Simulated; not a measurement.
# Bands of YPb₃ along high-symmetry lines

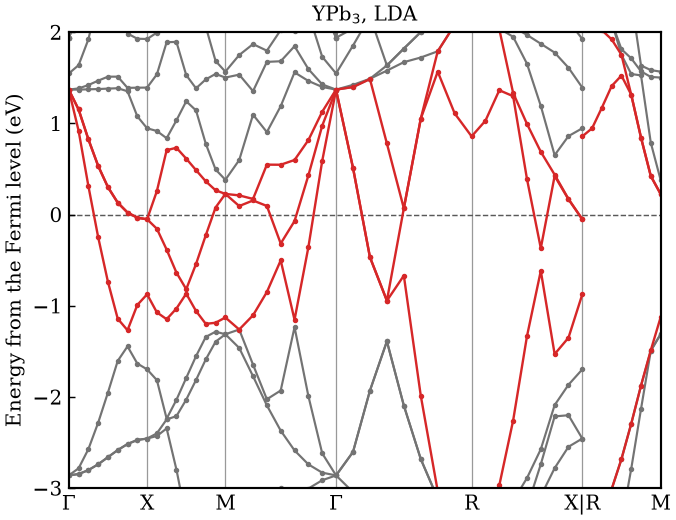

YPb₃, cubic, space group Pm3̄m (No. 221); a = 4.814 Å. The bands below were taken from an LDA calculation by the program (a plane-wave cutoff of 420 eV and 8 × 8 × 8 k-points). Dots are the computed points. Zero is the Fermi level.

There is no gap: three bands pass through the Fermi level on the path. The lowest of them runs from −3.47 eV at R to 1.37 eV at Γ. Another, higher up, runs from −0.94 eV between Γ and R (about 38 % of the way from Γ) to 1.57 eV between R and Γ (about 25 % of the way from R). Spin–orbit coupling is left out; with Pb in the crystal it would split and shift some of these bands, gaps included.

The run (SCF, states at listed k-points, bands and DOS, LDA, YPb3, 4 atoms, k-mesh 8×8×8, cutoff 420 eV, dense mesh 10×10×10) took 16 s on 4 threads of Arm Neoverse N1, shared host.
